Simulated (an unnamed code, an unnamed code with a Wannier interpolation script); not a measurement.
**CsPbCl3 (Pm-3m): what limits a Wannier interpolation of GW**

Aim: vary the Wannier model and the GW settings for CsPbCl3 (Pm-3m) and see what the interpolated bands lose.

Method: maximally localised Wannier functions, PBE, plane waves, PAW, in the unnamed code.

### Step 1. Set-up

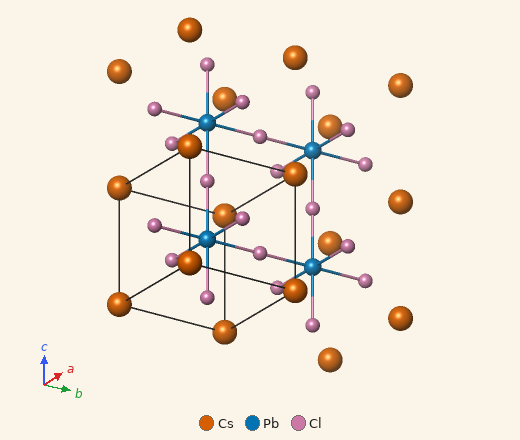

The cell as given, from a free direction (caesium orange, lead blue, chlorine pink). 1×2×2 cells are drawn. Some periodic images of atoms are drawn too.

The cell and positions come from the Crystallography Open Database and are kept as given unless a step says otherwise. Spin-orbit coupling is left out unless a step names it. The default PAW set here is soft_2. Its files were made with PBE.

### Step 2. Wannier model on 8×8×8

Localised functions give a small Hamiltonian that interpolates between mesh points at no cost.

Contents of input.yaml:

```yaml
crystal:
  lattice:
    - [5.605, 0.0, 0.0]
    - [0.0, 5.605, 0.0]
    - [0.0, 0.0, 5.605]
  atoms:
    - { symbol: Cs, position: [0.0, 0.0, 0.0] }
    - { symbol: Pb, position: [0.5, 0.5, 0.5] }
    - { symbol: Cl, position: [0.5, 0.5, 0.0] }
    - { symbol: Cl, position: [0.0, 0.5, 0.5] }
    - { symbol: Cl, position: [0.5, 0.0, 0.5] }
kpoints:
  mp_grid: { grid: [4, 4, 4] }
hamiltonian:
  xc: pbe
scf:
  occupations: { method: fixed }
  n_extra_bands: 93
output:
  wannier:
    kmesh: [8, 8, 8]
    projections:
      - { species: Cl, l: p, shell: 3 }
      - { species: Cs, l: s, shell: 6 }
      - { species: Pb, l: p, shell: 6 }
    minimise: true
    write_hr: true
    seedname: w
    conv_tol: 1.0e-07
    max_iter: 4000
    disentanglement:
      window: [-0.71, 12.96]
      frozen_window: [-0.71, 8.35]
      conv_tol: 1.0e-08
```

Command:

```
dft run input.yaml --threads 3 --pin off --max-ram 64512MiB --backend cuda --events-out ev --progress --plain --runs-dir out --devices 1 --max-vram 24GiB  # rebuilt from the run's record
```

Numbers of over 12 decimals in the logs are rounded to 6 here.

Output:

```text
scf.n_extra_bands = 93 over 22 filled bands (N_el = 44.0): the run solves 115 bands
GPUs: using 1 of 1 available (devices: 1).
Engine: dft, x86_64-unknown-linux-gnu
Pseudopotentials: kind: paw
Pseudopotential: Cs, paw, valence charge 9, recommended cutoff 420 eV (normal), Cs.paw
Pseudopotential: Pb, paw, valence charge 14, recommended cutoff 420 eV (normal), Pb.paw
Pseudopotential: Cl, paw, valence charge 7, recommended cutoff 420 eV (normal), Cl.paw
Functional definition: PBE
  parameter kappa = 0.804
  parameter beta = 0.066725
  exchange = pbe_x(kappa = kappa, mu = beta*pi^2/3)
  correlation = pbe_c(beta = beta)
device memory: the entry about to start is reckoned to put 4.5 GiB on a device that reports 64.5 GiB free (of which the cap on the GPU budget leaves the run 24.0 GiB)
GPU FFT provider: cuFFT
GPU libraries: cuBLAS 13.8.2, cuFFT 12.4.0, cuSOLVER 12.3.4
Crystal: 5 atoms, lattice volume = 176.087 Å³
Basis set: ecut = 420 eV, 3407 PW (Γ)
Bands: 115, of which v1, the nominal top of the filled ones, is band 22 counted from 1 (21 counted from 0)
Symmetry: 48 space group operations
Space group: Pm-3m (ITA 221), of the structure as read, at distance tolerance 5.6e-5 Å
k-points: 10 of 64
Non-local potential: Cs, projectors of the file, l = 0: 3, l = 1: 2, l = 2: 2, l = 3: 2
Non-local potential: Pb, projectors of the file, l = 0: 2, l = 1: 2, l = 2: 2, l = 3: 2
Non-local potential: Cl, projectors of the file, l = 0: 2, l = 1: 2, l = 2: 2
PAW form: soft (Blöchl's): semilocal exchange-correlation on the pseudo side does not see the compensation charge
PAW one-centre angular grid: Cs, 194 points (default); XC on 64 Gauss nodes
PAW one-centre angular grid: Pb, 590 points (default); XC on 64 Gauss nodes
PAW one-centre angular grid: Cl, 110 points (default); XC on 64 Gauss nodes
Initial density: superposition of atomic densities (neutral atoms: chi_scale 0, normalization atom), corrected by the library's trained network
Initial wavefunctions: pseudopotential atomic-orbital guess
GPU buffer pool allocated for 64000 grid points (all kernels)
GPU transforms: local potential and band sums: pruned to the plane-wave sphere, on 40×40×40
Functional: x = pbe(κ = 0.804, μ = 0.219515), c = pbe(β = 0.066725)
SCF iter   1: F=—  HF=-20823.255141 eV  |F-HF|=—  |Δ(HF+E_count)|=         —  Δρ=9.62e-4  dr2=2.81e-3  ethr=1.77e-3  ⟨swp⟩=4.9  Hψ=4016  notcnv=0  defer=896
preconditioner: auto → Resta (q_TF=auto, 2.165 Å⁻¹)  ε∞=1.4  [insulator: Δε(μ)=1.936 eV  Ē_g=27.935 eV  n_scr=26 (ndim 8)  ℏωp=18.1 eV  f_vac=0.062  ε∞_Penn≈1.4]
SCF iter   2: F=—  HF=-20823.254901 eV  |F-HF|=—  |Δ(HF+E_count)|=   2.40e-4  Δρ=5.70e-4  dr2=7.87e-4  ethr=6.38e-6  ⟨swp⟩=2.0  Hψ=1539  notcnv=0  defer=908
SCF iter   3: F=—  HF=-20823.254624 eV  |F-HF|=—  |Δ(HF+E_count)|=   2.77e-4  Δρ=2.32e-4  dr2=1.03e-4  ethr=1.79e-6  ⟨swp⟩=2.0  Hψ=365  notcnv=0  defer=891
SCF iter   4: F=—  HF=-20823.254638 eV  |F-HF|=—  |Δ(HF+E_count)|=   1.44e-5  Δρ=8.71e-5  dr2=2.09e-5  ethr=2.35e-7  ⟨swp⟩=2.0  Hψ=487  notcnv=0  defer=901
SCF iter   5: F=—  HF=-20823.254650 eV  |F-HF|=—  |Δ(HF+E_count)|=   1.21e-5  Δρ=4.45e-5  dr2=5.95e-6  ethr=4.75e-8  ⟨swp⟩=2.0  Hψ=431  notcnv=0  defer=850
SCF iter   6: F=—  HF=-20823.254649 eV  |F-HF|=—  |Δ(HF+E_count)|=   1.41e-6  Δρ=2.04e-5  dr2=1.26e-6  ethr=1.35e-8  ⟨swp⟩=2.2  Hψ=426  notcnv=0  defer=850
SCF iter   7: F=—  HF=-20823.254648 eV  |F-HF|=—  |Δ(HF+E_count)|=   3.49e-7  Δρ=9.06e-6  dr2=2.56e-7  ethr=2.87e-9  ⟨swp⟩=2.1  Hψ=399  notcnv=0  defer=850
SCF iter   8: F=-20823.254648 eV  HF=-20823.254648 eV  |F-HF|=1.07e-8  |Δ(HF+E_count)|=   8.21e-8  Δρ=2.08e-6  dr2=1.35e-8  ethr=2.27e-10  ⟨swp⟩=17.0  Hψ=12254  notcnv=0
SCF 1 converged in 8 iterations: F = -20823.254648 eV  dr2 = 1.35e-8
[...]
device memory: the entry about to start is reckoned to put 5.5 GiB (of the 5.6 GiB reckoned in all, the device holds 0.1 GiB already) on a device that reports 64.3 GiB free (of which the cap on the GPU budget leaves the run 23.9 GiB)
NSCF: frozen V_eff on 10 k-points
[...]
device memory: the entry about to start is reckoned to put 4.3 GiB on a device that reports 64.4 GiB free (of which the cap on the GPU budget leaves the run 24.0 GiB)
NSCF: frozen V_eff on 38 k-points
the Wannier pass solved 38 of the 512 points of its mesh, and has the states at the others by symmetry: states obtained by the crystal's operations at points that were solved too leave a residual of 3.51e-13 eV (read by the count's bands and the next), within 5.56e-6 eV
SCF converged after 8 iterations
Free energy (F): -20823.254648 eV
Harris-Foulkes:  -20823.254648 eV  (|F-HF|=1.07e-8)
Internal energy: -20823.254648 eV  (E = F + TS)
E sigma→0 (E₀):  -20823.254648 eV
Fermi energy:    4.122085 eV
--- Per-component energies (eV) ---
  E_band       = -234.021243
  E_kinetic    = 913.646399
  E_local      = -2668.274171  (includes V_loc(G=0)·N_el)
  E_nonlocal   = 465.775632
  E_hartree    = 1011.038009
  E_xc         = -718.582849
  E_vxc        = -627.254435  (∫ρ·V_xc dr)
  E_paw        = -17446.658681  (= ΣΔE_a)
  E_vpaw       = -339.989083  (= ΣTr[D̂ρ^β])
  E_aug_tail   = 0.000317  (compensation charges beyond the density's cutoff)
  E_ewald      = -2380.199303
  E_smearing   = -0.000000  (= −TS)
  E_closure    = 0.000000  (closes the sum)
  Σ components = -20823.254648   (vs F -20823.254648, Δ=0.00e0)
--- Band table (eV; the first three rows and the last of 10) ---
  k-point 0: bands = [... 18 lower, 1.4706, 1.5781, 1.5781, 1.5781, 7.4574, 8.3927, 8.3927, 9.3016, ... 89 higher]
  k-point 1: bands = [... 18 lower, 1.4215, 1.5233, 1.5233, 1.6771, 7.9622, 8.7426, 8.7971, 8.9439, ... 89 higher]
  k-point 2: bands = [... 18 lower, 1.3728, 1.4677, 1.4677, 2.4264, 7.1389, 8.7953, 9.3025, 9.4428, ... 89 higher]
  k-point 9: bands = [... 18 lower, 1.8981, 1.8981, 1.8981, 4.1221, 6.0485, 6.0485, 6.0485, 9.2141, ... 89 higher]
Wannier search: line search 1 of at most 4000: gauge-dependent spread (as the search counts it) 0.8728538 Å², largest recent change 2.8e-1 Å² and fall left 6.3e-5 Å² against conv_tol 1.0e-7 Å², 0 stops escaped
```

It took 13 s on 1 × NVIDIA H100 80GB HBM3 (shared by 3 runs) with 3 threads of AMD EPYC 7R13 (Zen 3), shared host; peak memory 1.7 GiB; 26 s of CPU time.

Numbers from this step:

| Item | Value |
| --- | --- |
| gauge-invariant spread | 35.14 Å² |
| diagonal spread | 8.57e-26 Å² |
| off-diagonal spread | 0.8725 Å² |
| total spread | 36.01 Å² |
| least projectability | 0.4126 |
| localisation steps | 8 |
| disentanglement steps | 145 |
| r.m.s. interpolation error | 8.07e-4 eV |
| r.m.s. error near the gap | 0.001524 eV |

Near the gap the model misses directly solved bands by 1.5 meV r.m.s. and by 6 meV at most in the window tested. This tests the starting bands, not the corrections carried with them.

### Step 3. Wannier model on 4×4×4

Changes to input.yaml since step 2:

```diff
@@ -20,3 +20,3 @@
   wannier:
-    kmesh: [8, 8, 8]
+    kmesh: [4, 4, 4]
     projections:
```

Output:

```text
[...]
GPUs: using 1 of 1 available (devices: 1).
[...]
GPU FFT provider: cuFFT
GPU libraries: cuBLAS 13.8.2, cuFFT 12.4.0, cuSOLVER 12.3.4
Crystal: 5 atoms, lattice volume = 176.087 Å³
Basis set: ecut = 420 eV, 3407 PW (Γ)
Bands: 115, of which v1, the nominal top of the filled ones, is band 22 counted from 1 (21 counted from 0)
Symmetry: 48 space group operations
[...]
k-points: 10 of 64
[...]
GPU buffer pool allocated for 64000 grid points (all kernels)
[...]
SCF iter   1: F=—  HF=-20823.255141 eV  |F-HF|=—  |Δ(HF+E_count)|=         —  Δρ=9.62e-4  dr2=2.81e-3  ethr=1.77e-3  ⟨swp⟩=4.9  Hψ=4016  notcnv=0  defer=896
[...]
SCF iter   8: F=-20823.254648 eV  HF=-20823.254648 eV  |F-HF|=1.07e-8  |Δ(HF+E_count)|=   8.21e-8  Δρ=2.08e-6  dr2=1.35e-8  ethr=2.27e-10  ⟨swp⟩=17.0  Hψ=12254  notcnv=0
SCF 1 converged in 8 iterations: F = -20823.254648 eV  dr2 = 1.35e-8
[...]
NSCF: frozen V_eff on 10 k-points
[...]
SCF converged after 8 iterations
Free energy (F): -20823.254648 eV
[...]
Internal energy: -20823.254648 eV  (E = F + TS)
E sigma→0 (E₀):  -20823.254648 eV
Fermi energy:    4.122085 eV
[...]
--- Band table (eV; the first three rows and the last of 10) ---
  k-point 0: bands = [... 18 lower, 1.4706, 1.5781, 1.5781, 1.5781, 7.4574, 8.3927, 8.3927, 9.3016, ... 89 higher]
  k-point 1: bands = [... 18 lower, 1.4215, 1.5233, 1.5233, 1.6771, 7.9622, 8.7426, 8.7971, 8.9439, ... 89 higher]
  k-point 2: bands = [... 18 lower, 1.3728, 1.4677, 1.4677, 2.4264, 7.1389, 8.7953, 9.3025, 9.4428, ... 89 higher]
  k-point 9: bands = [... 18 lower, 1.8981, 1.8981, 1.8981, 4.1221, 6.0485, 6.0485, 6.0485, 9.2141, ... 89 higher]
[...]
```

Elapsed: 5.1 s, on 1 × NVIDIA H100 80GB HBM3 (shared by 3 runs) with 3 threads; peak memory 1.1 GiB.

This step gave:

* gauge-invariant spread: 32.33 Å²
* diagonal spread: 3.40e-27 Å²
* off-diagonal spread: 0.9196 Å²
* total spread: 33.25 Å²
* least projectability: 0.4126
* localisation steps: 8
* disentanglement steps: 45
* r.m.s. interpolation error: 0.01097 eV
* r.m.s. error near the gap: 0.02045 eV

Near the gap the model misses directly solved bands by 20.5 meV r.m.s. and by 92 meV at most in the window tested. This tests the starting bands, not the corrections carried with them.

Frozen up to 4.23 eV; above it the model need not follow the bands. Electronic bands along the path, in eV, zero at the valence-band top; v1 is the highest filled band, c1 the lowest empty one:

```
    point     v4     v3     v2     v1    c1    c2    c3    c4
        Γ  -2.65  -2.54  -2.54  -2.54  3.34  6.18  6.18  6.18
        X  -2.75  -2.65  -2.65  -1.70  3.02  4.87  5.45  5.45
        M  -2.84  -2.77  -2.23  -0.82  2.51  2.51  4.91  5.93
        Γ  -2.65  -2.54  -2.54  -2.54  3.34  6.18  6.18  6.18
        R  -2.22  -2.22  -2.22   0.00  1.93  1.93  1.93  5.09
        X  -2.75  -2.65  -2.65  -1.70  3.02  4.87  5.45  5.45
jump to R  -2.22  -2.22  -2.22   0.00  1.93  1.93  1.93  5.09
        M  -2.84  -2.77  -2.23  -0.82  2.51  2.51  4.91  5.93
```

The same for Kohn-Sham, solved directly:

```
point     v4     v3     v2     v1    c1    c2    c3    c4
    Γ  -2.65  -2.54  -2.54  -2.54  3.34  4.27  4.27  5.18
    X  -2.75  -2.65  -2.65  -1.70  3.02  4.67  5.18  5.32
    M  -2.84  -2.77  -2.23  -0.82  2.51  2.51  4.91  5.37
    Γ  -2.65  -2.54  -2.54  -2.54  3.34  4.27  4.27  5.18
    R  -2.22  -2.22  -2.22   0.00  1.93  1.93  1.93  5.09
    X  -2.75  -2.65  -2.65  -1.70  3.02  4.67  5.18  5.32
    R  -2.22  -2.22  -2.22   0.00  1.93  1.93  1.93  5.09
    M  -2.84  -2.77  -2.23  -0.82  2.51  2.51  4.91  5.37
```

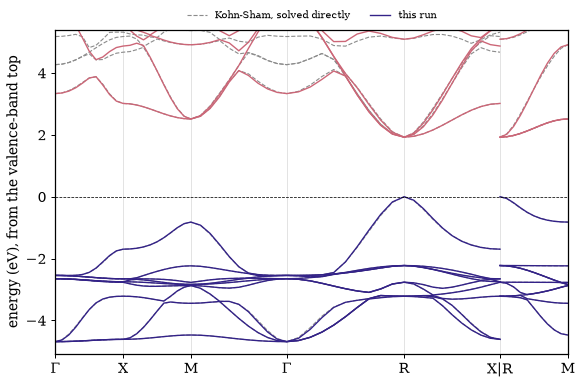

Electronic bands along the path; lines of filled and empty bands in two colours; dashed: Kohn-Sham, solved directly.

### Step 4. A faulty Wannier input

Changes to input.yaml since step 3:

```diff
@@ -31,4 +31,4 @@
     disentanglement:
-      window: [-0.71, 12.96]
-      frozen_window: [-0.71, 8.35]
+      window: [-0.71, 6.05]
+      frozen_window: [-0.71, 5.85]
       conv_tol: 1.0e-08
```

Output:

```text
scf.n_extra_bands = 93 over 22 filled bands (N_el = 44.0): the run solves 115 bands
GPUs: using 1 of 1 available (devices: 1).
Engine: dft, x86_64-unknown-linux-gnu
Pseudopotentials: kind: paw
Pseudopotential: Cs, paw, valence charge 9, recommended cutoff 420 eV (normal), Cs.paw
Pseudopotential: Pb, paw, valence charge 14, recommended cutoff 420 eV (normal), Pb.paw
Pseudopotential: Cl, paw, valence charge 7, recommended cutoff 420 eV (normal), Cl.paw
Functional definition: PBE
  parameter kappa = 0.804
  parameter beta = 0.066725
  exchange = pbe_x(kappa = kappa, mu = beta*pi^2/3)
  correlation = pbe_c(beta = beta)
device memory: the entry about to start is reckoned to put 4.5 GiB on a device that reports 70.7 GiB free (of which the cap on the GPU budget leaves the run 24.0 GiB)
GPU FFT provider: cuFFT
GPU libraries: cuBLAS 13.8.2, cuFFT 12.4.0, cuSOLVER 12.3.4
Crystal: 5 atoms, lattice volume = 176.087 Å³
Basis set: ecut = 420 eV, 3407 PW (Γ)
Bands: 115, of which v1, the nominal top of the filled ones, is band 22 counted from 1 (21 counted from 0)
Symmetry: 48 space group operations
Space group: Pm-3m (ITA 221), of the structure as read, at distance tolerance 5.6e-5 Å
k-points: 10 of 64
Non-local potential: Cs, projectors of the file, l = 0: 3, l = 1: 2, l = 2: 2, l = 3: 2
Non-local potential: Pb, projectors of the file, l = 0: 2, l = 1: 2, l = 2: 2, l = 3: 2
Non-local potential: Cl, projectors of the file, l = 0: 2, l = 1: 2, l = 2: 2
PAW form: soft (Blöchl's): semilocal exchange-correlation on the pseudo side does not see the compensation charge
PAW one-centre angular grid: Cs, 194 points (default); XC on 64 Gauss nodes
[...]
NSCF: frozen V_eff on 10 k-points
[...]
device memory: the entry about to start is reckoned to put 4.0 GiB on a device that reports 70.3 GiB free (of which the cap on the GPU budget leaves the run 24.0 GiB)
NSCF: frozen V_eff on 13 k-points
the Wannier pass solved 13 of the 64 points of its mesh, and has the states at the others by symmetry: states obtained by the crystal's operations at points that were solved too leave a residual of 4.06e-13 eV (read by the count's bands and the next), within 4.17e-6 eV
SCF converged after 8 iterations
Free energy (F): -20823.254648 eV
Harris-Foulkes:  -20823.254648 eV  (|F-HF|=1.07e-8)
Internal energy: -20823.254648 eV  (E = F + TS)
E sigma→0 (E₀):  -20823.254648 eV
Fermi energy:    4.122085 eV
--- Per-component energies (eV) ---
  E_band       = -234.021243
  E_kinetic    = 913.646399
  E_local      = -2668.274171  (includes V_loc(G=0)·N_el)
  E_nonlocal   = 465.775632
  E_hartree    = 1011.038009
  E_xc         = -718.582849
  E_vxc        = -627.254435  (∫ρ·V_xc dr)
  E_paw        = -17446.658681  (= ΣΔE_a)
  E_vpaw       = -339.989083  (= ΣTr[D̂ρ^β])
  E_aug_tail   = 0.000317  (compensation charges beyond the density's cutoff)
  E_ewald      = -2380.199303
  E_smearing   = -0.000000  (= −TS)
  E_closure    = 0.000000  (closes the sum)
  Σ components = -20823.254648   (vs F -20823.254648, Δ=0.00e0)
--- Band table (eV; the first three rows and the last of 10) ---
  k-point 0: bands = [... 18 lower, 1.4706, 1.5781, 1.5781, 1.5781, 7.4574, 8.3927, 8.3927, 9.3016, ... 89 higher]
  k-point 1: bands = [... 18 lower, 1.4215, 1.5233, 1.5233, 1.6771, 7.9622, 8.7426, 8.7971, 8.9439, ... 89 higher]
  k-point 2: bands = [... 18 lower, 1.3728, 1.4677, 1.4677, 2.4264, 7.1389, 8.7953, 9.3025, 9.4428, ... 89 higher]
  k-point 9: bands = [... 18 lower, 1.8981, 1.8981, 1.8981, 4.1221, 6.0485, 6.0485, 6.0485, 9.2141, ... 89 higher]
```

Run time: 4.7 s. Hardware: 1 × NVIDIA H100 80GB HBM3 (shared by 3 runs) with 3 threads; peak memory 1.1 GiB.

The self-consistent loop converged; the step after it was not made. The program's words: output.wannier: at mesh point 0 (counted from 0) output.wannier.disentanglement.window holds 9 states for 13 functions, beside 0 of inner shells that are left out. Raise the window's top, and output.wannier.disentanglement.top_band where it is typed. No Wannier file is written

The fault put into this input: an outer window with too few states.

### Step 5. G0W0: 4×4×4 mesh, 734 empty bands, screening to 150 eV

Now the one-shot GW correction: screening in the RPA, then the self-energy of the levels asked for.

This step: G0W0 on PBE, plane waves, PAW.

input.yaml, the sections that differ from step 4:

```yaml
scf:
  occupations: { method: fixed }
gw:
  n_empty_bands: 734
  ecut_chi: 150.0
  qp_bands: [v9, c3]
  screening: { model: contour_deformation }
# crystal, kpoints, hamiltonian: as in step 4
# output: removed
```

Output:

```text
GPUs: using 1 of 1 available (devices: 1).
[...]
GPU FFT provider: cuFFT
GPU libraries: cuBLAS 13.8.2, cuFFT 12.4.0, cuSOLVER 12.3.4
Crystal: 5 atoms, lattice volume = 176.087 Å³
Basis set: ecut = 420 eV, 3407 PW (Γ)
Bands: 27, of which v1, the nominal top of the filled ones, is band 22 counted from 1 (21 counted from 0)
Symmetry: 48 space group operations
[...]
k-points: 10 of 64
[...]
0    21      1.5782   -20.6410     3.0625   -16.2537  0.7377     0.1995     0.2535  root
[...]
9    22      4.1221   -20.3994     0.8153   -18.7474  0.7758     3.2733     3.2855  root
     9    23      6.0485    -7.8986    -3.3724   -11.6788  0.8044     6.4591     6.4563  root
     9    24      6.0485    -7.8986    -3.3724   -11.6788  0.8044     6.4591     6.4563  root
     9    25      6.0485    -7.8986    -3.3724   -11.6788  0.8044     6.4591     6.4563  root
[key lines of the parts left out:]
SCF converged after 6 iterations
Free energy (F): -20823.254648 eV
Fermi energy:    4.122120 eV
```

Run time: 25 s. Hardware: 1 × NVIDIA H100 80GB HBM3 (shared by 3 runs) with 3 threads; peak memory 2.1 GiB; 43 s of CPU time.

The G0W0 gap on the mesh is 3.171 eV.

(Part 1 of 2 ends here.)

[Paths, hosts, dates, memory and timing lines, banners, echoed tables and standing remarks are left out of the program output.]

[Logs are printed without paths, hosts, clocks, repeated set-up lines and the standing remarks that a program may print on its own settings, such as how far it seeks lower states.]

[Runs of the session that timed out or met a known fault of the program may be left out.]

[Hosts, paths, dates, database ids (printed as entryN), source tags and the programs' standing remarks are cut or masked in the printed files.]
